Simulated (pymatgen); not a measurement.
# Diffraction lines of Sr₂CrFeAsO₃

Sr₂CrFeAsO₃ is tetragonal, space group P4/nmm (No. 129). What is shown is a simulation from the crystal structure: X-rays of 0.2066 Å, from 0° to 8°, kinematic theory, B factors of 0.7 to 1.2 Å². Lines under 0.5 % of the strongest are left out.

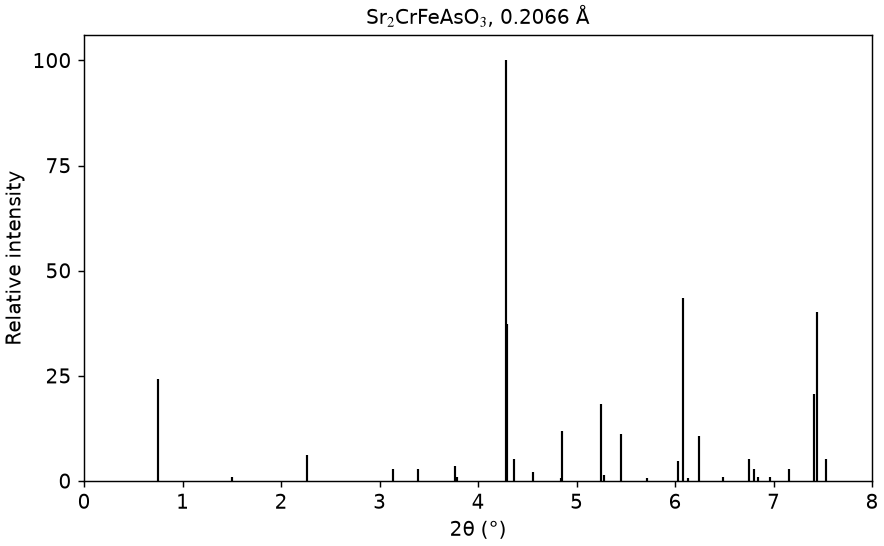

**What d belongs to the highest line, at 2θ = 4.28°?** d = λ / (2 sin θ) = 0.2066 / (2 × sin 2.140°) = 2.766 Å; the planes are (104).

**(200) stands at 6.08° and (001) at 0.75°. What are a and c of this tetragonal cell?** (200) gives a = d√(h² + k²) = 1.948 × 2.000 = 3.90 Å; (001) gives c = d = 15.717 Å.

**Where would the line at 7.44° stand with Cu Kα radiation (1.54184 Å)?** The spacing stays at 1.593 Å, so sin θ = 1.54184 / (2 × 1.593) = 0.4839 and 2θ = 57.9°.

Cost of the run (pymatgen, X-ray powder pattern, Sr2CrFeAsO3): 1.2 s of wall time on 1 thread of Arm Neoverse V2, shared host.
